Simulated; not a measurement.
# Carriers in TiO2, part 2 of 3

How do electrons and holes move in TiO2? Find the band edges, their curvature and the transport coefficients against doping.

DFT PBEsol, scalar-relativistic, plane waves, PAW; PAW set soft_1.

So far, gap on the ground-state mesh (eV): step 2 (a first look on a coarse mesh) 1.58; step 3 (relaxing cell and atoms, k-mesh 8×8×8, smearing width 0.02 eV) 1.60. The relaxed cell has a = 8.664, c = 3.763 Å (conventional setting).

### 4. Tight relaxation

The runs that follow take small differences, which need a base closer to rest than an ordinary relaxation gives.

input.yaml

```yaml
crystal:
  lattice:
    - [-4.3318127756, 4.3318127756, 1.8812586819]
    - [4.3318127756, -4.3318127756, 1.8812586819]
    - [4.3318127756, 4.3318127756, -1.8812586819]
  atoms:
    - { symbol: Ti, position: [0.2921977371, 0.0027693953, 0.2949671325] }
    - { symbol: Ti, position: [0.0027693953, 0.7078022629, 0.7105716582] }
    - { symbol: Ti, position: [0.9972306047, 0.2921977371, 0.2894283418] }
    - { symbol: Ti, position: [0.7078022629, 0.9972306047, 0.7050328675] }
    - { symbol: O, position: [0.499030545, 0.1510401594, 0.6500707044] }
    - { symbol: O, position: [0.1614838997, 0.84017614, 0.0016600397] }
    - { symbol: O, position: [0.1510401594, 0.500969455, 0.6520096144] }
    - { symbol: O, position: [0.15982386, 0.1614838997, 0.3213077596] }
    - { symbol: O, position: [0.84017614, 0.8385161003, 0.6786922404] }
    - { symbol: O, position: [0.8489598406, 0.499030545, 0.3479903856] }
    - { symbol: O, position: [0.8385161003, 0.15982386, 0.9983399603] }
    - { symbol: O, position: [0.500969455, 0.8489598406, 0.3499292956] }
kpoints:
  mp_grid: { grid: [8, 8, 8] }
hamiltonian:
  xc: pbesol
  pseudopotentials: { kind: paw, paw: { folder: soft_1 }, xc_functional: pbe }
scf:
  occupations: { method: fixed }
output:
  forces: true
  stress: true
  eigenvalues: true
basis:
  ecutwfc: 600.0
relax:
  adjacent_minimum: "off"
  f_tol: 0.001
  max_steps: 60
  cell: { stress_tol: 0.01 }
```

On the command line:

```sh
$ dft run input.yaml --threads 4 --pin off --max-ram 10240MiB --backend cpu --events-out ev --progress --plain --runs-dir out
```

Numbers of over 12 decimals in the logs are rounded to 6 here.

The log of the run:

```text
[...]
Crystal: 12 atoms, lattice volume = 141.204 Å³
Basis set: ecut = 600 eV, 4743 PW (Γ), exchange–correlation on 108×108×108 points (8 copies of the dense FFT grid, shifted against one another)
Bands: 60, of which v1, the nominal top of the filled ones, is band 48 counted from 1 (47 counted from 0)
Symmetry: 8 space group operations
[...]
k-points: 78 of 512
[...]
- { symbol: O, position: [0.498119, 0.151097, 0.649217] }
    - { symbol: O, position: [0.162208, 0.840948, 0.00315635] }
    - { symbol: O, position: [0.151097, 0.501881, 0.652978] }
    - { symbol: O, position: [0.159052, 0.162208, 0.321260] }
    - { symbol: O, position: [0.840948, 0.837792, 0.678740] }
    - { symbol: O, position: [0.848903, 0.498119, 0.347022] }
    - { symbol: O, position: [0.837792, 0.159052, 0.996844] }
    - { symbol: O, position: [0.501881, 0.848903, 0.350783] }
[key lines of the parts left out:]
SCF converged after 5 iterations
Free energy (F): -14399.043749 eV
Fermi energy:    6.777681 eV
P = ⅓ Tr σ = 0.0044 GPa (0.044 kbar)
```

Elapsed: 5.5 min, on 4 threads of Arm Neoverse V1, shared host; peak memory 1.2 GiB; 22 min of CPU time.

Step by step:

| step | energy less that of the first step (eV) | largest force component (eV/Å) | pressure (GPa) | volume (Å³) |
| --- | --- | --- | --- | --- |
| 1 | 0.0000 | 0.0013 | 0.00 | 141.20 |
| 2 | 0.0000 | 0.0014 | 0.00 | 141.20 |
| 3 | 0.0000 | 0.0015 | 0.00 | 141.20 |
| 4 | 0.0000 | 0.0015 | 0.00 | 141.20 |
| 5 | 0.0000 | 0.0020 | 0.00 | 141.20 |
| 6 | 0.0000 | 0.0074 | 0.01 | 141.20 |
| 7 | 0.0000 | 0.0116 | -0.06 | 141.26 |
| 8 | -0.0001 | 0.0023 | 0.01 | 141.21 |
| 9 | -0.0001 | 0.0020 | -0.01 | 141.23 |
| 10 | -0.0001 | 0.0071 | 0.04 | 141.20 |
| 11 | -0.0001 | 0.0002 | 0.00 | 141.22 |
| 12 | -0.0001 | 0.0009 | -0.01 | 141.22 |
| 13 | -0.0001 | 0.0005 | 0.00 | 141.22 |
| 14* | -0.0001 | 0.0005 | 0.00 | 141.22 |

Relaxation steps marked * repeat the geometry before them on a plane-wave basis chosen anew for their cell, so energy and pressure can jump there. Relaxation steps 7, 10 were tried and not accepted.

The run keeps the 8 symmetry operations that it works with, so distortions that break them were not tested.

| conventional cell, symmetrised | before | after | change |
| --- | --- | --- | --- |
| a (Å) | 8.664 | 8.665 | +0.0 % |
| b (Å) | 8.664 | 8.665 | +0.0 % |
| c (Å) | 3.763 | 3.761 | -0.0 % |
| volume (Å³/atom) | 11.77 | 11.77 | +0.0 % |

The atoms that moved most (Å, as changes of fractional coordinates times the final cell):

| atom | dx | dy | dz | length |
| --- | --- | --- | --- | --- |
| Ti4 | -0.022 | 0.000 | 0.000 | 0.022 |
| Ti1 | 0.022 | 0.000 | 0.000 | 0.022 |
| Ti2 | 0.000 | 0.022 | 0.000 | 0.022 |
| Ti3 | 0.000 | -0.022 | 0.000 | 0.022 |
| O11 | -0.007 | -0.006 | 0.000 | 0.009 |
| O9 | -0.006 | 0.007 | 0.000 | 0.009 |
| O6 | 0.007 | 0.006 | 0.000 | 0.009 |
| O8 | 0.006 | -0.007 | 0.000 | 0.009 |

The relaxed structure:

```cif
data_structure
_symmetry_space_group_name_H-M 'P 1'
_symmetry_Int_Tables_number 1
_cell_length_a 6.4094
_cell_length_b 6.4094
_cell_length_c 6.4094
_cell_angle_alpha 94.939
_cell_angle_beta 94.939
_cell_angle_gamma 145.873
_cell_volume 141.22
loop_
_atom_site_label
_atom_site_type_symbol
_atom_site_fract_x
_atom_site_fract_y
_atom_site_fract_z
_atom_site_occupancy
Ti1 Ti 0.29217 0.00528 0.29745 1
Ti2 Ti 0.00528 0.70783 0.71311 1
Ti3 Ti 0.99472 0.29217 0.28689 1
Ti4 Ti 0.70783 0.99472 0.70255 1
O5 O 0.49812 0.15110 0.64922 1
O6 O 0.16221 0.84095 0.00316 1
O7 O 0.15110 0.50188 0.65298 1
O8 O 0.15905 0.16221 0.32126 1
O9 O 0.84095 0.83779 0.67874 1
O10 O 0.84890 0.49812 0.34702 1
O11 O 0.83779 0.15905 0.99684 1
O12 O 0.50188 0.84890 0.35078 1
```

Numbers from this step:

| Quantity | Value |
| --- | --- |
| pressure | 0.004434 GPa |
| gap on the ground-state mesh | 1.639 eV |
| direct gap on the ground-state mesh | 2.349 eV |

The cell grew by 0.0 % in volume. From the first step to the last the energy fell by 0.000 eV, across changes of basis, and the largest move was 0.022 Å (Ti4 and 3 other atoms alike).

### 5. Band mesh and path

A mesh of 8×8×8 points at fixed density shows where the extrema lie and feeds the interpolation.

input.yaml

```yaml
crystal:
  lattice:
    - [-4.3326415323, 4.3326415323, 1.8807270685]
    - [4.3326415323, -4.3326415323, 1.8807270685]
    - [4.3326415323, 4.3326415323, -1.8807270685]
  atoms:
    - { symbol: Ti, position: [0.2921704594, 0.005280924, 0.2974513835] }
    - { symbol: Ti, position: [0.005280924, 0.7078295406, 0.7131104646] }
    - { symbol: Ti, position: [0.994719076, 0.2921704594, 0.2868895354] }
    - { symbol: Ti, position: [0.7078295406, 0.994719076, 0.7025486165] }
    - { symbol: O, position: [0.4981192655, 0.151097424, 0.6492166895] }
    - { symbol: O, position: [0.1622081078, 0.8409482415, 0.0031563493] }
    - { symbol: O, position: [0.151097424, 0.5018807345, 0.6529781585] }
    - { symbol: O, position: [0.1590517585, 0.1622081078, 0.3212598664] }
    - { symbol: O, position: [0.8409482415, 0.8377918922, 0.6787401336] }
    - { symbol: O, position: [0.848902576, 0.4981192655, 0.3470218415] }
    - { symbol: O, position: [0.8377918922, 0.1590517585, 0.9968436507] }
    - { symbol: O, position: [0.5018807345, 0.848902576, 0.3507833105] }
kpoints:
  mp_grid: { grid: [8, 8, 8] }
  band_path:
    path:
      - [[0.0, 0.0, 0.0], [-0.5, 0.5, 0.0], [-0.5, 0.5, 0.5], [0.0, 0.0, 0.0], [-0.29710706, -0.29710706, 0.29710706]]
      - [[-0.70289294, 0.29710706, 0.70289294], [-0.5, 0.5, 0.5]]
      - [[-0.5, 0.5, 0.0], [-0.75, 0.25, 0.25], [-0.5, 0.0, 0.5], [0.0, 0.0, 0.0]]
    npoints: 8
hamiltonian:
  xc: pbesol
  pseudopotentials: { kind: paw, paw: { folder: soft_1 }, xc_functional: pbe }
scf:
  occupations: { method: gaussian, width: 0.01 }
  n_extra_bands: 18
output:
  eigenvalues: true
  boltztrap: { nscf_kmesh: [8, 8, 8] }
basis:
  ecutwfc: 600.0
checkpoint:
  read: start.run
  write: ck
  compress: false
  write_wavefunctions: false
  write_every: 100000
```

The log of the run:

```text
Warning: checkpoint.read: basis.xc_grid differs: saved 2, current 1 (points along each axis for each point of the dense box; where the key is left out runs that use forces, runs that use the stress, dielectric runs by a finite field, finite-displacement phonons, runs of phonons.displacement_patterns under a GGA or a meta-GGA, phonons by method: dfpt, dielectric runs by the response, runs on support functions, runs on [...]
[...]
Crystal: 12 atoms, lattice volume = 141.218 Å³
Basis set: ecut = 600 eV, 4743 PW (Γ)
Bands: 66, of which v1, the nominal top of the filled ones, is band 48 counted from 1 (47 counted from 0)
Symmetry: 8 space group operations
[...]
k-points: 78 of 512
[...]
SCF iter   2: F=-14399.043884 eV  HF=-14399.043884 eV  |F-HF|=3.04e-10  |Δ(HF+E_count)|=   5.61e-7  Δρ=7.19e-7  dr2=2.90e-10  ethr=1.00e-12  ⟨swp⟩=5.9  Hψ=16340  notcnv=0
SCF 1 converged in 2 iterations: F = -14399.043884 eV  dr2 = 2.90e-10
[...]
NSCF: frozen V_eff on 67 k-points
[...]
SCF converged after 2 iterations
Free energy (F): -14399.043884 eV
[...]
Internal energy: -14399.043884 eV  (E = F + TS)
E sigma→0 (E₀):  -14399.043884 eV
Fermi energy:    7.597370 eV
[...]
--- Band table (eV; the first three rows and the last of 78) ---
  k-point 0: bands = [... 44 lower, 5.8393, 5.8441, 5.8441, 6.0682, 8.4171, 9.8549, 9.8549, 9.9280, ... 14 higher]
  k-point 1: bands = [... 44 lower, 5.7564, 5.8152, 5.8607, 6.1140, 8.4795, 9.8199, 9.8320, 9.8845, ... 14 higher]
  k-point 2: bands = [... 44 lower, 5.6213, 5.7933, 5.8681, 6.1401, 8.6534, 9.6954, 9.7080, 9.9656, ... 14 higher]
  k-point 77: bands = [... 44 lower, 5.5799, 5.6235, 5.6235, 6.7777, 9.6788, 9.6788, 9.7420, 9.9299, ... 14 higher]
```

Run time: 37 s. Hardware: 4 threads; peak memory 1.2 GiB; 2.4 min of CPU time.

This step gave:

* free energy: -14399.0439 eV

The electronic bands at the labelled points (eV, zero at the Fermi level of the run; v1 is the highest filled band, c1 the lowest empty one):

| point | v4 | v3 | v2 | v1 | c1 | c2 | c3 | c4 |
| --- | --- | --- | --- | --- | --- | --- | --- | --- |
| Γ | -1.76 | -1.75 | -1.75 | -1.53 | 0.82 | 2.26 | 2.26 | 2.33 |
| X | -1.98 | -1.78 | -1.74 | -1.50 | 1.49 | 1.75 | 1.97 | 2.52 |
| M | -2.02 | -1.97 | -1.97 | -0.82 | 2.08 | 2.08 | 2.15 | 2.33 |
| Γ | -1.76 | -1.75 | -1.75 | -1.53 | 0.82 | 2.26 | 2.26 | 2.33 |
| Z | -1.82 | -1.30 | -1.30 | -1.13 | 1.86 | 2.44 | 2.44 | 2.80 |
| jump to Z0 | -1.82 | -1.30 | -1.30 | -1.13 | 1.86 | 2.44 | 2.44 | 2.80 |
| M | -2.02 | -1.97 | -1.97 | -0.82 | 2.08 | 2.08 | 2.15 | 2.33 |
| jump to X | -1.98 | -1.78 | -1.74 | -1.50 | 1.49 | 1.75 | 1.97 | 2.52 |
| P | -2.04 | -1.94 | -1.83 | -1.02 | 1.83 | 2.37 | 2.37 | 2.60 |
| N | -1.64 | -1.56 | -1.51 | -1.19 | 2.07 | 2.44 | 2.50 | 2.58 |
| Γ | -1.76 | -1.75 | -1.75 | -1.53 | 0.82 | 2.26 | 2.26 | 2.33 |

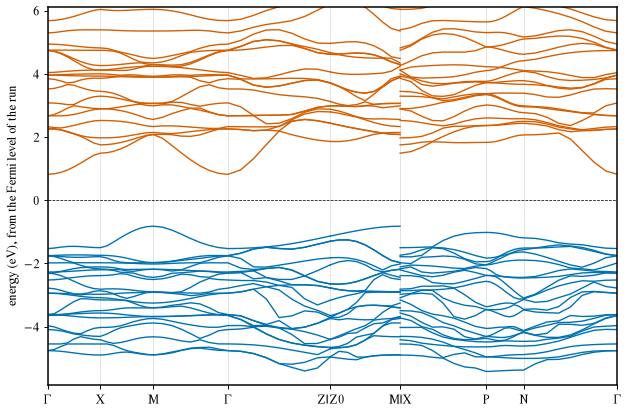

Electronic bands along the path; lines of filled and empty bands in two colours.

On this path the gap is indirect, 1.64 eV, with the valence top at M and the conduction bottom at Γ. The least direct gap is 2.35 eV.

### 6. Curvature at the band edges

Central differences along 13 directions give the curvature at each extremum. Two step lengths are used, which the caption names.

input.yaml: that of step 5 with these lines changed.

```diff
@@ -20,8 +20,2 @@
   mp_grid: { grid: [8, 8, 8] }
-  band_path:
-    path:
-      - [[0.0, 0.0, 0.0], [-0.5, 0.5, 0.0], [-0.5, 0.5, 0.5], [0.0, 0.0, 0.0], [-0.29710706, -0.29710706, 0.29710706]]
-      - [[-0.70289294, 0.29710706, 0.70289294], [-0.5, 0.5, 0.5]]
-      - [[-0.5, 0.5, 0.0], [-0.75, 0.25, 0.25], [-0.5, 0.0, 0.5], [0.0, 0.0, 0.0]]
-    npoints: 8
 hamiltonian:
@@ -34,3 +28,13 @@
   eigenvalues: true
-  boltztrap: { nscf_kmesh: [8, 8, 8] }
+  eigenstates:
+    kpoints:
+      - [0.0, 0.0, 0.0]
+      - [-0.005516491, 0.005516491, 0.005516491]
+      - [0.005516491, -0.005516491, 0.005516491]
+      - [0.002394616, 0.002394616, -0.002394616]
+      - [0.0, 0.0, 0.007801496]
+      - [-0.007801496, 0.007801496, 0.0]
+      - [-0.002207499, 0.005593997, 0.002207499]
+      - [-0.005593997, 0.002207499, 0.005593997]
+      [... 151 more points cut here ...]
 basis:
```

The log of the run:

```text
[...]
Crystal: 12 atoms, lattice volume = 141.218 Å³
Basis set: ecut = 600 eV, 4743 PW (Γ)
Bands: 66, of which v1, the nominal top of the filled ones, is band 48 counted from 1 (47 counted from 0)
Symmetry: 8 space group operations
[...]
k-points: 78 of 512
[...]
SCF iter   2: F=-14399.043884 eV  HF=-14399.043884 eV  |F-HF|=3.04e-10  |Δ(HF+E_count)|=   5.61e-7  Δρ=7.19e-7  dr2=2.90e-10  ethr=1.00e-12  ⟨swp⟩=5.9  Hψ=16340  notcnv=0
SCF 1 converged in 2 iterations: F = -14399.043884 eV  dr2 = 2.90e-10
[...]
SCF converged after 2 iterations
Free energy (F): -14399.043884 eV
[...]
Internal energy: -14399.043884 eV  (E = F + TS)
E sigma→0 (E₀):  -14399.043884 eV
Fermi energy:    7.597370 eV
[...]
--- Band table (eV; the first three rows and the last of 78) ---
  k-point 0: bands = [... 44 lower, 5.8393, 5.8441, 5.8441, 6.0682, 8.4171, 9.8549, 9.8549, 9.9280, ... 14 higher]
  k-point 1: bands = [... 44 lower, 5.7564, 5.8152, 5.8607, 6.1140, 8.4795, 9.8199, 9.8320, 9.8845, ... 14 higher]
  k-point 2: bands = [... 44 lower, 5.6213, 5.7933, 5.8681, 6.1401, 8.6534, 9.6954, 9.7080, 9.9656, ... 14 higher]
  k-point 77: bands = [... 44 lower, 5.5799, 5.6235, 5.6235, 6.7777, 9.6788, 9.6788, 9.7420, 9.9299, ... 14 higher]
```

Elapsed: 47 s, on 4 threads; peak memory 1.4 GiB; 3.1 min of CPU time.

Numbers from this step:

* gap: 1.639 eV
* least direct gap at the extrema: 2.349 eV

Principal masses from central differences at 0.008 and 0.03 1/Å; none where several bands meet, where no mass tensor could be fitted or where the gap at the point is too small for a parabola. Band extrema:

| band | point | k1 | k2 | k3 | valleys in the zone | degeneracy | E - E_VBM (eV) | direct gap there (eV) | m1 (m_e) | m2 (m_e) | m3 (m_e) | DOS mass of one valley (m_e) | conductivity mass (m_e) | non-parabolicity (1/eV) |
| --- | --- | --- | --- | --- | --- | --- | --- | --- | --- | --- | --- | --- | --- | --- |
| conduction | Γ | 0 | 0 | 0 | 1 | 1 | 1.639 | 2.349 | 0.392 | 0.986 | 0.986 | 0.725 | 0.655 | - |
| valence | M | -0.5 | -0.5 | -0.5 | 1 | 1 | 0 | 2.901 | 0.919 | 0.919 | 3.95 | 1.49 | 1.24 | - |
| valence | P | 0.25 | 0.25 | 0.25 | 2 | 1 | -0.1974 | 2.848 | 1.94 | 1.94 | 4.51 | 2.57 | 2.4 | - |

Cartesian directions of the cell. Directional masses, by row:

| band | point | branch from the edge | offset from the edge (eV) | m along 100 (m_e) | m along 010 (m_e) | m along 001 (m_e) | m along 110 (m_e) | m along 101 (m_e) | m along 011 (m_e) | m along 111 (m_e) |
| --- | --- | --- | --- | --- | --- | --- | --- | --- | --- | --- |
| conduction | Γ | 1 | 0 | 0.985 | 0.985 | 0.392 | 0.985 | 0.561 | 0.561 | 0.656 |
| valence | M | 1 | 0 | 0.92 | 0.92 | 3.97 | 0.919 | 1.49 | 1.49 | 1.23 |
| valence | P | 1 | 0 | 1.94 | 1.94 | 4.49 | 1.94 | 2.72 | 2.72 | 2.4 |

Band alignment, in eV, zero at the valence-band maximum:

|  | energy (eV) |
| --- | --- |
| conduction Γ | 1.64 |
| valence M | 0.00 |
| valence P | -0.20 |

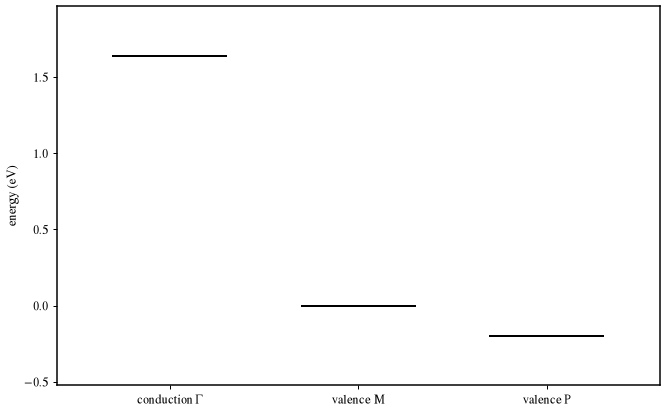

Band alignment.

The refined gap is 1.639 eV, within a few meV of the value on the ground-state mesh.

(Part 2 of 3 ends here.)

[Launcher and loader lines and one remark on files are left out of these logs.]

[Logs are printed without paths, hosts, clocks, repeated set-up lines and the standing remarks that a program may print on its own settings, such as how far it seeks lower states.]

[Hosts, paths, dates, database ids (printed as entryN), source tags and the programs' standing remarks are cut or masked in the printed files.]
